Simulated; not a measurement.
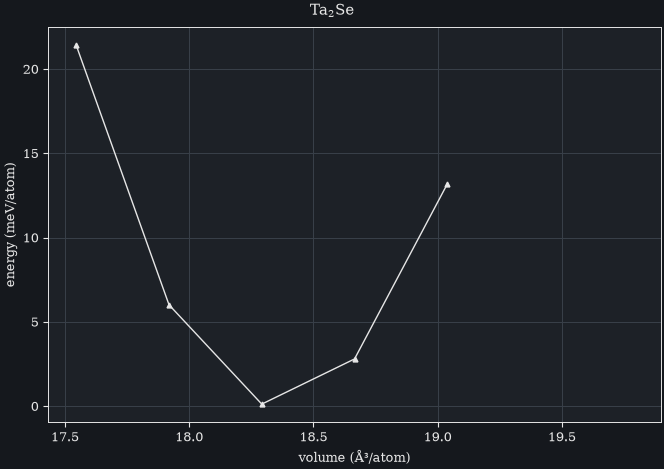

The plot gives the computed energy against volume for Ta₂Se, space group P4/nmm (No. 129).

Cell as given: a = 3.375 Å, b = 3.375 Å, c = 9.832 Å, α = 90.00°, β = 90.00°, γ = 90.00°; 6 atoms.

Method: all-electron LAPW DFT, no spin polarisation; energies at scaled volumes of the given cell, shape and fractions fixed, counted from the fit's minimum, third-order Birch-Murnaghan fit. Level: PBEsol.

```csv
setting,value
k mesh,8×8×3
occupations,Fermi–Dirac
smearing width,0.05 eV
potentials,"all electron LAPW, scalar relativistic"
program settings,basis error eV/atom 0.001
```

The points at volume 19.41 Å³/atom and 19.79 Å³/atom are left out of the plot. What values does the calculation give there?

```json
{"volume (Å³/atom)": "19.41", "energy (meV/atom)": "30.48"}
{"volume (Å³/atom)": "19.79", "energy (meV/atom)": "54.03"}
```

Note: shape and atomic fractions are frozen while scaling, which makes layered, chain and framework solids too stiff.

The PBEsol equation of state behind this (6 atoms in its input) took 8.3 min of wall time on 4 threads of Arm Neoverse N1. The host was shared with other jobs. The program was a development build.
